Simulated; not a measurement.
# Band structure of MoS₂, by element

Three layers of MoS₂; a = 3.169 Å in the plane. A PBE calculation with spin–orbit coupling by the program (a plane-wave cutoff of 420 eV and 18 × 18 × 1 k-points). The size of the dots shows how much of each state lies on each element, as shares of the weight projected on atoms.

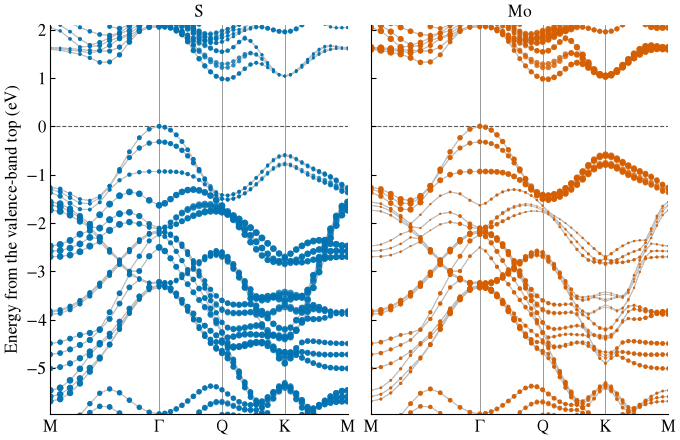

At the valence-band top, at Γ, 55 % of the weight lies on Mo and 45 % on S. At the conduction-band bottom, between Q and K (about 9 % of the way from Q), 59 % of the weight lies on Mo and 41 % on S. On the lines shown, the highest filled state is at Γ, the lowest empty one between Q and K (about 9 % of the way from Q). That makes an indirect gap of 0.97 eV. Vertical transitions start at 1.61 eV, at K. PBE as a rule gives too small a gap, so the measured one is probably larger.

Measured cost: 3.8 min on 4 threads of Arm Neoverse V2, shared host (SCF and bands, PBE+D3(BJ), spin-orbit, MoS2, 9 atoms, k-mesh 18×18×1, cutoff 420 eV).
